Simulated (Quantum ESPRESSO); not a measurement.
# Phonon branches of Pb

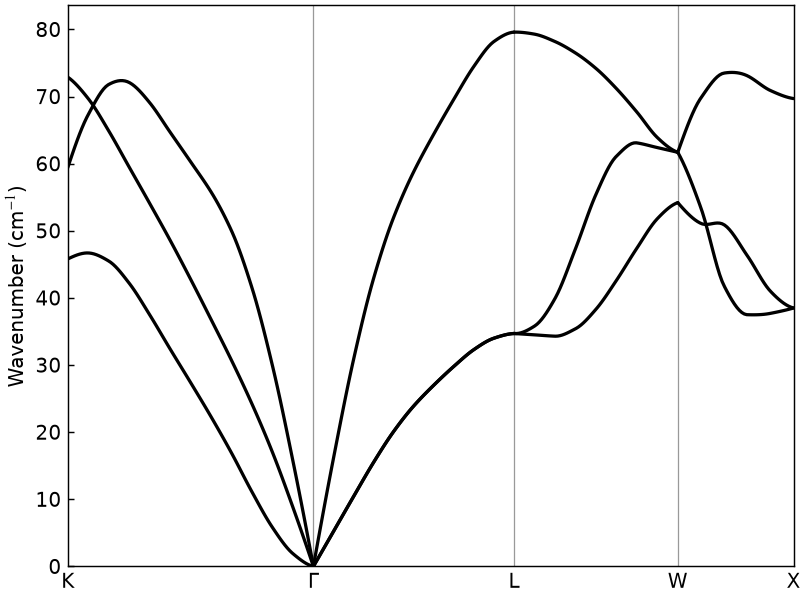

Pb (space group Fm3̄m, No. 225), with a = 4.880 Å. The phonons were computed with LDA in Quantum ESPRESSO from force constants that density-functional perturbation theory gave on 6 × 6 × 6 wavevectors (a plane-wave cutoff of 762 eV and 18 × 18 × 18 k-points).

There is one atom in the primitive cell, so all three branches are acoustic. The top of the dispersion is 79.6 cm⁻¹, reached at L. Along Γ–L, for example, the two lowest branches coincide: they are the transverse acoustic pair, which reaches 34.7 cm⁻¹ at L.

| point | frequencies (cm⁻¹) |
| --- | --- |
| K | 45.8, 59.4, 72.9 |
| Γ | 0.0 (3×) |
| L | 34.7 (2×), 79.6 |
| W | 54.2, 61.7 (2×) |
| X | 38.5 (2×), 69.7 |

Wall times in the study that this comes from, which may hold more runs than are used here (LDA, Pb, 1 atom, cutoff 761.9 eV), all on 16 MPI ranks of Arm Neoverse V2, shared host:

| program | run | k-mesh | q-mesh | wall time |
| --- | --- | --- | --- | --- |
| Quantum ESPRESSO's pw.x | SCF | 18×18×18 | – | 2.7 s |
| Quantum ESPRESSO's ph.x | phonons by linear response | 18×18×18 | 6×6×6 | 33 min |
| Quantum ESPRESSO's epw.x | Wannier functions and couplings on the coarse meshes | 12×12×12 | 6×6×6 | 12 min |

Each time is that of one step. Some steps read the files of earlier runs, which need not all be listed here.

[This study's Quantum ESPRESSO runs used version 7.5.]
